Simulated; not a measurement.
# Structure of Se

Se (space group C2/m, No. 12); a = 5.052 Å, b = 5.058 Å, c = 4.138 Å and β = 93.8°. This is the relaxed structure, by PBEsol.

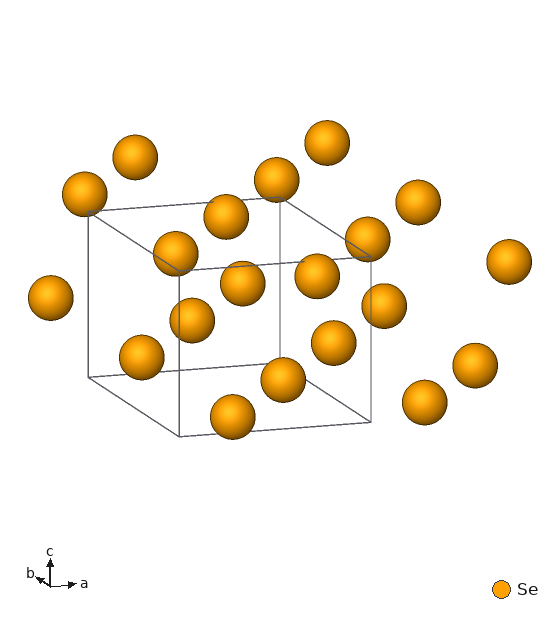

The frame is the conventional cell.

Around each Se lie four Se, one at 2.41 Å and three at 2.66–2.89 Å. The bonds drawn link the atoms into layers; none run from one layer to the next.

The conventional cell holds 4 formula units in 105.5 Å³, which makes a density of 4.97 g/cm³. Se normally takes another structure (P3₁21).

The underlying crystal structure is not the ambient form of Se, or its cell was measured under non-ambient conditions.

Measured cost: 19 min on 4 threads of Intel Xeon Platinum 8488C (Sapphire Rapids), shared host (cell relaxation, PBEsol, Se, 4 atoms, k-mesh 12×12×12, cutoff 420 eV).
